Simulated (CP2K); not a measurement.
# NEXAFS of ethyl trifluoroacetate from linear-response TDDFT, part 2 of 3

Aim: the absorption lines of gas-phase ethyl trifluoroacetate (C K edge), atom by atom, and how they depend on functional, basis and the core-level correction. Measured (electron yield versus photon energy, reported in Influence of Selective Carbon 1s Excitation on Auger–Meitner Decay in the ESCA Molecule, pmc:11057383, 2024): COO carbon 1s → π* (here C4 (bonded to C and 2 O)) at 288.3 eV and CF3 carbon 1s → π* (here C6 (bonded to C and 3 F)) at 293.3 eV.

CP2K 2026.2; core excitations of ethyl trifluoroacetate by linear-response TDDFT with core-valence separation.

So far. Step 2 (Geometry): The optimisation converged. Bond lengths (Å): C1–C2 1.511, C2–O3 1.475, O3–C4 1.349, C4–O5 1.215, C4–C6 1.559, C6–F7 1.369, C6–F8 1.351, C6–F9 1.365, C–H 1.097 to 1.099.

## (4) GW2X correction, C K edge

Level of this step: core excitations by linear-response TDDFT with core-valence separation, all-electron GAPW, PBEh(45%), GW2X correction of the core level (CP2K).

Changed: GW2X switched on. The orbitals of the earlier run with this functional and basis are copied in, so most of the SCF is skipped.

Input file run.inp:

```
&GLOBAL
  PROJECT mol
  RUN_TYPE ENERGY
  PRINT_LEVEL LOW
  PREFERRED_DIAG_LIBRARY SCALAPACK
&END GLOBAL
&FORCE_EVAL
  &DFT
    BASIS_SET_FILE_NAME EMSL_BASIS_SETS
    POTENTIAL_FILE_NAME POTENTIAL
    AUTO_BASIS RI_XAS MEDIUM
    CHARGE 0
    &MGRID
      CUTOFF 300
      REL_CUTOFF 50
      NGRIDS 5
    &END MGRID
    &QS
      METHOD GAPW
    &END QS
    &POISSON
      PERIODIC NONE
      PSOLVER WAVELET
    &END POISSON
    &SCF
      SCF_GUESS RESTART
      EPS_SCF 1.0E-07
      MAX_SCF 60
    &END SCF
    &XC
      &XC_FUNCTIONAL
        &HYB_GGA_XC_PBEH
          _BETA 0.45
        &END HYB_GGA_XC_PBEH
      &END XC_FUNCTIONAL
      &HF
        FRACTION 0.45
        &MEMORY
          MAX_MEMORY 3600
        &END MEMORY
      &END HF
    &END XC
    &XAS_TDP
      &DONOR_STATES
        DEFINE_EXCITED BY_INDEX
        ATOM_LIST 1 2 4 6
        STATE_TYPES 1s 1s 1s 1s
        N_SEARCH 9
        LOCALIZE
      &END DONOR_STATES
      TAMM_DANCOFF T
      N_EXCITED 30
      GRID C 150 200
      &KERNEL
        RI_REGION 3
        &XC_FUNCTIONAL
          &HYB_GGA_XC_PBEH
            _BETA 0.45
          &END HYB_GGA_XC_PBEH
        &END XC_FUNCTIONAL
        &EXACT_EXCHANGE
          FRACTION 0.45
        &END EXACT_EXCHANGE
      &END KERNEL
      &GW2X
      &END GW2X
    &END XAS_TDP
    &LOCALIZE
    &END LOCALIZE
  &END DFT
  &SUBSYS
    &CELL
      ABC 15 15 15
      PERIODIC NONE
    &END CELL
    &TOPOLOGY
      &CENTER_COORDINATES
      &END CENTER_COORDINATES
    &END TOPOLOGY
    &COORD
      C    -2.312911    0.367157    0.183847
      C    -1.151063   -0.475619   -0.289342
      O     0.097144    0.205102    0.104404
      C     1.220944   -0.452847   -0.247551
      O     1.307094   -1.509647   -0.840719
      C     2.457845    0.364123    0.236358
      F     2.448269    1.614050   -0.321869
      F     3.617401   -0.242073   -0.101509
      F     2.446165    0.485291    1.596196
      H    -3.251194   -0.124707   -0.108225
      H    -2.310174    0.476485    1.275461
      H    -2.294821    1.365347   -0.271045
      H    -1.133221   -0.597289   -1.380368
      H    -1.141478   -1.475374    0.164362
    &END COORD
    &KIND C
      BASIS_SET aug-cc-pVDZ
      POTENTIAL ALL
    &END KIND
    &KIND O
      BASIS_SET aug-cc-pVDZ
      POTENTIAL ALL
    &END KIND
    &KIND F
      BASIS_SET aug-cc-pVDZ
      POTENTIAL ALL
    &END KIND
    &KIND H
      BASIS_SET aug-cc-pVDZ
      POTENTIAL ALL
    &END KIND
  &END SUBSYS
&END FORCE_EVAL
```

On the command line:

```sh
$ OMP_NUM_THREADS=2 cp2k.psmp -i run.inp -o run.out
```

Numbers of over 12 decimals in the logs are rounded to 6 here.

The program printed:

```text
 [... SCF ...]
 Total energy:                                              -604.895175
 [...]
  # Start of calculations for donor state of type 1s for atom   2 of kind C
    The following localized MO(s) have been associated with the donor state(s)
    based on the overlap with the components of a minimal STO basis:
                                             Spin   MO index     overlap(sum)
                                                1          8          0.99221
    The next best overlap for spin 1 is 0.00000 for MO with index    1
    Mulliken population analysis retricted to the associated MO(s) yields:
                                                  Spin  MO index     charge
                                                     1         8      0.992
    - GW2X correction for donor MO with spin  1 and MO index    8:
                             iteration                convergence (eV)
                                     1                       11.389790
                                     2                        1.263298
                                     3                        0.007728
      Final GW2X shift for this donor MO (eV):   6.423569
    Calculations done:
    First singlet XAS excitation energy (eV):                291.443258
    Ionization potentials for XPS (GW2X):                    294.621965
  # Start of calculations for donor state of type 1s for atom   4 of kind C
    The following localized MO(s) have been associated with the donor state(s)
    based on the overlap with the components of a minimal STO basis:
                                             Spin   MO index     overlap(sum)
                                                1          7          1.00003
    The next best overlap for spin 1 is 0.00000 for MO with index    1
    Mulliken population analysis retricted to the associated MO(s) yields:
                                                  Spin  MO index     charge
                                                     1         7      1.001
    - GW2X correction for donor MO with spin  1 and MO index    7:
                             iteration                convergence (eV)
                                     1                       11.294010
[...]
Final GW2X shift for this donor MO (eV):   6.651451
    Calculations done:
    First singlet XAS excitation energy (eV):                290.141144
    Ionization potentials for XPS (GW2X):                    297.569906
  # Computing the RI 3-center Exchange integrals for batch    2(/   2) of 2 atoms of kind: C
  # Start of calculations for donor state of type 1s for atom   1 of kind C
    The following localized MO(s) have been associated with the donor state(s)
    based on the overlap with the components of a minimal STO basis:
                                             Spin   MO index     overlap(sum)
                                                1          9          0.99045
    The next best overlap for spin 1 is 0.00000 for MO with index    1
    Mulliken population analysis retricted to the associated MO(s) yields:
                                                  Spin  MO index     charge
                                                     1         9      0.990
    - GW2X correction for donor MO with spin  1 and MO index    9:
                             iteration                convergence (eV)
[...]
Final GW2X shift for this donor MO (eV):   6.531944
    Calculations done:
    First singlet XAS excitation energy (eV):                290.469152
    Ionization potentials for XPS (GW2X):                    292.863992
  # Start of calculations for donor state of type 1s for atom   6 of kind C
    The following localized MO(s) have been associated with the donor state(s)
    based on the overlap with the components of a minimal STO basis:
                                             Spin   MO index     overlap(sum)
                                                1          6          0.99802
    The next best overlap for spin 1 is 0.00000 for MO with index    1
    Mulliken population analysis retricted to the associated MO(s) yields:
                                                  Spin  MO index     charge
                                                     1         6      0.998
    - GW2X correction for donor MO with spin  1 and MO index    6:
                             iteration                convergence (eV)
[...]
2                        0.932413
                                     3                        0.003491
      Final GW2X shift for this donor MO (eV):   6.874049
    Calculations done:
    First singlet XAS excitation energy (eV):                295.764379
    Ionization potentials for XPS (GW2X):                    300.648156
  !===========================================================================!
  !     End of TDDFPT driven X-rays absorption spectroscopy calculations      !
  !===========================================================================!
 ENERGY| Total FORCE_EVAL ( QS ) energy [hartree]           -602.481426
```

The job ended after 67 s (2 threads of Arm Neoverse V1, shared host; peak memory 3.8 GiB).

The closing ENERGY line (-602.481 Ha) differs from the SCF total energy (-604.895 Ha); it is printed after the GW2X step and isn't used here.

Against PBEh(45%) in aug-cc-pVDZ, the leading lines move by +6.54 eV (C1, to 291.27), +6.42 eV (C2, to 291.44), +6.65 eV (C4, to 290.14) and +6.87 eV (C6, to 295.76).

| atom | GW2X shift (eV) | core ionisation energy (eV) | leading line (eV) | term value (eV) |
| --- | --- | --- | --- | --- |
| C1 | 6.53 | 292.86 | 291.27 | 1.59 |
| C2 | 6.42 | 294.62 | 291.44 | 3.18 |
| C4 | 6.65 | 297.57 | 290.14 | 7.43 |
| C6 | 6.87 | 300.65 | 295.76 | 4.89 |

## (5) Another basis, C K edge

Changed: basis from aug-cc-pVDZ to pc-1.

Input file run.inp:

```
&GLOBAL
  PROJECT mol
  RUN_TYPE ENERGY
  PRINT_LEVEL LOW
  PREFERRED_DIAG_LIBRARY SCALAPACK
&END GLOBAL
&FORCE_EVAL
  &DFT
    BASIS_SET_FILE_NAME EMSL_BASIS_SETS
    POTENTIAL_FILE_NAME POTENTIAL
    AUTO_BASIS RI_XAS MEDIUM
    CHARGE 0
    &MGRID
      CUTOFF 300
      REL_CUTOFF 50
      NGRIDS 5
    &END MGRID
    &QS
      METHOD GAPW
    &END QS
    &POISSON
      PERIODIC NONE
      PSOLVER WAVELET
    &END POISSON
    &SCF
      SCF_GUESS ATOMIC
      EPS_SCF 1.0E-07
      MAX_SCF 60
    &END SCF
    &XC
      &XC_FUNCTIONAL
        &HYB_GGA_XC_PBEH
          _BETA 0.45
        &END HYB_GGA_XC_PBEH
      &END XC_FUNCTIONAL
      &HF
        FRACTION 0.45
        &MEMORY
          MAX_MEMORY 3600
        &END MEMORY
      &END HF
    &END XC
    &XAS_TDP
      &DONOR_STATES
        DEFINE_EXCITED BY_INDEX
        ATOM_LIST 1 2 4 6
        STATE_TYPES 1s 1s 1s 1s
        N_SEARCH 9
        LOCALIZE
      &END DONOR_STATES
      TAMM_DANCOFF T
      N_EXCITED 30
      GRID C 150 200
      &KERNEL
        RI_REGION 3
        &XC_FUNCTIONAL
          &HYB_GGA_XC_PBEH
            _BETA 0.45
          &END HYB_GGA_XC_PBEH
        &END XC_FUNCTIONAL
        &EXACT_EXCHANGE
          FRACTION 0.45
        &END EXACT_EXCHANGE
      &END KERNEL
    &END XAS_TDP
    &LOCALIZE
    &END LOCALIZE
  &END DFT
  &SUBSYS
    &CELL
      ABC 15 15 15
      PERIODIC NONE
    &END CELL
    &TOPOLOGY
      &CENTER_COORDINATES
      &END CENTER_COORDINATES
    &END TOPOLOGY
    &COORD
      C    -2.312911    0.367157    0.183847
      C    -1.151063   -0.475619   -0.289342
      O     0.097144    0.205102    0.104404
      C     1.220944   -0.452847   -0.247551
      O     1.307094   -1.509647   -0.840719
      C     2.457845    0.364123    0.236358
      F     2.448269    1.614050   -0.321869
      F     3.617401   -0.242073   -0.101509
      F     2.446165    0.485291    1.596196
      H    -3.251194   -0.124707   -0.108225
      H    -2.310174    0.476485    1.275461
      H    -2.294821    1.365347   -0.271045
      H    -1.133221   -0.597289   -1.380368
      H    -1.141478   -1.475374    0.164362
    &END COORD
    &KIND C
      BASIS_SET pc-1
      POTENTIAL ALL
    &END KIND
    &KIND O
      BASIS_SET pc-1
      POTENTIAL ALL
    &END KIND
    &KIND F
      BASIS_SET pc-1
      POTENTIAL ALL
    &END KIND
    &KIND H
      BASIS_SET pc-1
      POTENTIAL ALL
    &END KIND
  &END SUBSYS
&END FORCE_EVAL
```

The program printed:

```text
 [... SCF ...]
 Total energy:                                              -604.676673
 [...]
  # Start of calculations for donor state of type 1s for atom   2 of kind C
    The following localized MO(s) have been associated with the donor state(s)
    based on the overlap with the components of a minimal STO basis:
                                             Spin   MO index     overlap(sum)
                                                1          8          0.99869
[...]
Mulliken population analysis retricted to the associated MO(s) yields:
                                                  Spin  MO index     charge
                                                     1         6      0.999
    Calculations done:
    First singlet XAS excitation energy (eV):                288.665216
  !===========================================================================!
  !     End of TDDFPT driven X-rays absorption spectroscopy calculations      !
  !===========================================================================!
 ENERGY| Total FORCE_EVAL ( QS ) energy [hartree]           -604.676673
```

It took 82 s on 2 threads; peak memory 1.9 GiB; 2.2 min of CPU time.

Against PBEh(45%) in aug-cc-pVDZ, the leading lines move by +0.22 eV (C1, to 284.95), -0.29 eV (C2, to 284.73), -0.28 eV (C4, to 283.21) and -0.22 eV (C6, to 288.67); the strength of C1's goes from 0.0223 to 0.0335. The next line of C1 over the strength cut lies 0.14 eV higher, against 0.03.

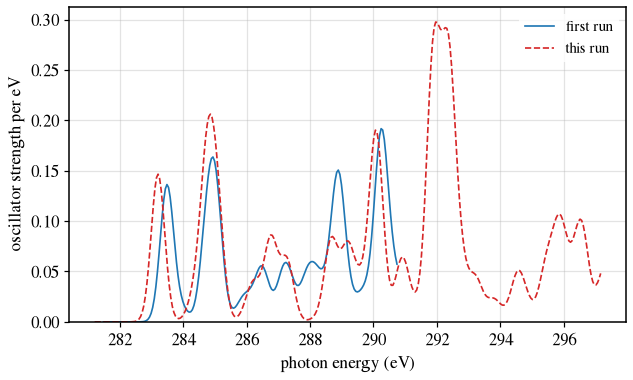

This run beside the first.

## (6) Full TDDFT, C K edge

Changed: the Tamm–Dancoff approximation dropped. The orbitals of the earlier run with this functional and basis are copied in, so most of the SCF is skipped.

Input file run.inp:

```
&GLOBAL
  PROJECT mol
  RUN_TYPE ENERGY
  PRINT_LEVEL LOW
  PREFERRED_DIAG_LIBRARY SCALAPACK
&END GLOBAL
&FORCE_EVAL
  &DFT
    BASIS_SET_FILE_NAME EMSL_BASIS_SETS
    POTENTIAL_FILE_NAME POTENTIAL
    AUTO_BASIS RI_XAS MEDIUM
    CHARGE 0
    &MGRID
      CUTOFF 300
      REL_CUTOFF 50
      NGRIDS 5
    &END MGRID
    &QS
      METHOD GAPW
    &END QS
    &POISSON
      PERIODIC NONE
      PSOLVER WAVELET
    &END POISSON
    &SCF
      SCF_GUESS RESTART
      EPS_SCF 1.0E-07
      MAX_SCF 60
    &END SCF
    &XC
      &XC_FUNCTIONAL
        &HYB_GGA_XC_PBEH
          _BETA 0.45
        &END HYB_GGA_XC_PBEH
      &END XC_FUNCTIONAL
      &HF
        FRACTION 0.45
        &MEMORY
          MAX_MEMORY 3600
        &END MEMORY
      &END HF
    &END XC
    &XAS_TDP
      &DONOR_STATES
        DEFINE_EXCITED BY_INDEX
        ATOM_LIST 1 2 4 6
        STATE_TYPES 1s 1s 1s 1s
        N_SEARCH 9
        LOCALIZE
      &END DONOR_STATES
      TAMM_DANCOFF F
      N_EXCITED 30
      GRID C 150 200
      &KERNEL
        RI_REGION 3
        &XC_FUNCTIONAL
          &HYB_GGA_XC_PBEH
            _BETA 0.45
          &END HYB_GGA_XC_PBEH
        &END XC_FUNCTIONAL
        &EXACT_EXCHANGE
          FRACTION 0.45
        &END EXACT_EXCHANGE
      &END KERNEL
    &END XAS_TDP
    &LOCALIZE
    &END LOCALIZE
  &END DFT
  &SUBSYS
    &CELL
      ABC 15 15 15
      PERIODIC NONE
    &END CELL
    &TOPOLOGY
      &CENTER_COORDINATES
      &END CENTER_COORDINATES
    &END TOPOLOGY
    &COORD
      C    -2.312911    0.367157    0.183847
      C    -1.151063   -0.475619   -0.289342
      O     0.097144    0.205102    0.104404
      C     1.220944   -0.452847   -0.247551
      O     1.307094   -1.509647   -0.840719
      C     2.457845    0.364123    0.236358
      F     2.448269    1.614050   -0.321869
      F     3.617401   -0.242073   -0.101509
      F     2.446165    0.485291    1.596196
      H    -3.251194   -0.124707   -0.108225
      H    -2.310174    0.476485    1.275461
      H    -2.294821    1.365347   -0.271045
      H    -1.133221   -0.597289   -1.380368
      H    -1.141478   -1.475374    0.164362
    &END COORD
    &KIND C
      BASIS_SET aug-cc-pVDZ
      POTENTIAL ALL
    &END KIND
    &KIND O
      BASIS_SET aug-cc-pVDZ
      POTENTIAL ALL
    &END KIND
    &KIND F
      BASIS_SET aug-cc-pVDZ
      POTENTIAL ALL
    &END KIND
    &KIND H
      BASIS_SET aug-cc-pVDZ
      POTENTIAL ALL
    &END KIND
  &END SUBSYS
&END FORCE_EVAL
```

The program printed:

```text
 [... SCF ...]
 Total energy:                                              -604.895175
 [...]
  # Start of calculations for donor state of type 1s for atom   2 of kind C
    The following localized MO(s) have been associated with the donor state(s)
    based on the overlap with the components of a minimal STO basis:
                                             Spin   MO index     overlap(sum)
                                                1          8          0.99221
[...]
Mulliken population analysis retricted to the associated MO(s) yields:
                                                  Spin  MO index     charge
                                                     1         6      0.998
    Calculations done:
    First singlet XAS excitation energy (eV):                288.888992
  !===========================================================================!
  !     End of TDDFPT driven X-rays absorption spectroscopy calculations      !
  !===========================================================================!
 ENERGY| Total FORCE_EVAL ( QS ) energy [hartree]           -604.895175
```

Wall time 59 s (2 threads); peak memory 3.5 GiB; 1.8 min of CPU time.

Against PBEh(45%) in aug-cc-pVDZ, the leading lines stay where they were.

## (7) Scalar relativity, C K edge

Changed: relativity from none to ZORA.

Input file run.inp:

```
&GLOBAL
  PROJECT mol
  RUN_TYPE ENERGY
  PRINT_LEVEL LOW
  PREFERRED_DIAG_LIBRARY SCALAPACK
&END GLOBAL
&FORCE_EVAL
  &DFT
    BASIS_SET_FILE_NAME EMSL_BASIS_SETS
    POTENTIAL_FILE_NAME POTENTIAL
    AUTO_BASIS RI_XAS MEDIUM
    CHARGE 0
    &MGRID
      CUTOFF 300
      REL_CUTOFF 50
      NGRIDS 5
    &END MGRID
    &QS
      METHOD GAPW
    &END QS
    &POISSON
      PERIODIC NONE
      PSOLVER WAVELET
    &END POISSON
    &SCF
      SCF_GUESS ATOMIC
      EPS_SCF 1.0E-07
      MAX_SCF 60
    &END SCF
    &RELATIVISTIC
      METHOD ZORA
      ZORA_TYPE MP
      TRANSFORMATION ATOM
    &END RELATIVISTIC
    &XC
      &XC_FUNCTIONAL
        &HYB_GGA_XC_PBEH
          _BETA 0.45
        &END HYB_GGA_XC_PBEH
      &END XC_FUNCTIONAL
      &HF
        FRACTION 0.45
        &MEMORY
          MAX_MEMORY 3600
        &END MEMORY
      &END HF
    &END XC
    &XAS_TDP
      &DONOR_STATES
        DEFINE_EXCITED BY_INDEX
        ATOM_LIST 1 2 4 6
        STATE_TYPES 1s 1s 1s 1s
        N_SEARCH 9
        LOCALIZE
      &END DONOR_STATES
      TAMM_DANCOFF T
      N_EXCITED 30
      GRID C 150 200
      &KERNEL
        RI_REGION 3
        &XC_FUNCTIONAL
          &HYB_GGA_XC_PBEH
            _BETA 0.45
          &END HYB_GGA_XC_PBEH
        &END XC_FUNCTIONAL
        &EXACT_EXCHANGE
          FRACTION 0.45
        &END EXACT_EXCHANGE
      &END KERNEL
    &END XAS_TDP
    &LOCALIZE
    &END LOCALIZE
  &END DFT
  &SUBSYS
    &CELL
      ABC 15 15 15
      PERIODIC NONE
    &END CELL
    &TOPOLOGY
      &CENTER_COORDINATES
      &END CENTER_COORDINATES
    &END TOPOLOGY
    &COORD
      C    -2.312911    0.367157    0.183847
      C    -1.151063   -0.475619   -0.289342
      O     0.097144    0.205102    0.104404
      C     1.220944   -0.452847   -0.247551
      O     1.307094   -1.509647   -0.840719
      C     2.457845    0.364123    0.236358
      F     2.448269    1.614050   -0.321869
      F     3.617401   -0.242073   -0.101509
      F     2.446165    0.485291    1.596196
      H    -3.251194   -0.124707   -0.108225
      H    -2.310174    0.476485    1.275461
      H    -2.294821    1.365347   -0.271045
      H    -1.133221   -0.597289   -1.380368
      H    -1.141478   -1.475374    0.164362
    &END COORD
    &KIND C
      BASIS_SET aug-cc-pVDZ
      POTENTIAL ALL
    &END KIND
    &KIND O
      BASIS_SET aug-cc-pVDZ
      POTENTIAL ALL
    &END KIND
    &KIND F
      BASIS_SET aug-cc-pVDZ
      POTENTIAL ALL
    &END KIND
    &KIND H
      BASIS_SET aug-cc-pVDZ
      POTENTIAL ALL
    &END KIND
  &END SUBSYS
&END FORCE_EVAL
```

The program printed:

```text
 [... SCF ...]
 Total energy:                                              -605.466581
 [...]
  # Start of calculations for donor state of type 1s for atom   2 of kind C
    The following localized MO(s) have been associated with the donor state(s)
    based on the overlap with the components of a minimal STO basis:
                                             Spin   MO index     overlap(sum)
                                                1          8          0.98805
[...]
Mulliken population analysis retricted to the associated MO(s) yields:
                                                  Spin  MO index     charge
                                                     1         6      0.993
    Calculations done:
    First singlet XAS excitation energy (eV):                289.192138
  !===========================================================================!
  !     End of TDDFPT driven X-rays absorption spectroscopy calculations      !
  !===========================================================================!
 ENERGY| Total FORCE_EVAL ( QS ) energy [hartree]           -605.466581
```

Run time: 2.6 min. Hardware: 2 threads; peak memory 3.6 GiB.

Against PBEh(45%) in aug-cc-pVDZ, the leading lines move by +0.29 eV (C1, to 285.02), +0.29 eV (C2, to 285.31), +0.30 eV (C4, to 283.79) and +0.30 eV (C6, to 289.19).

[end of part 2 of 3]

[Banner, clock and machine lines of the logs are left out without a mark of their own.]

[Logs are printed without paths, hosts, clocks, repeated set-up lines and the standing remarks that a program may print on its own settings, such as how far it seeks lower states.]

[Hosts, paths, dates, database ids (printed as entryN), source tags and the programs' standing remarks are cut or masked in the printed files.]
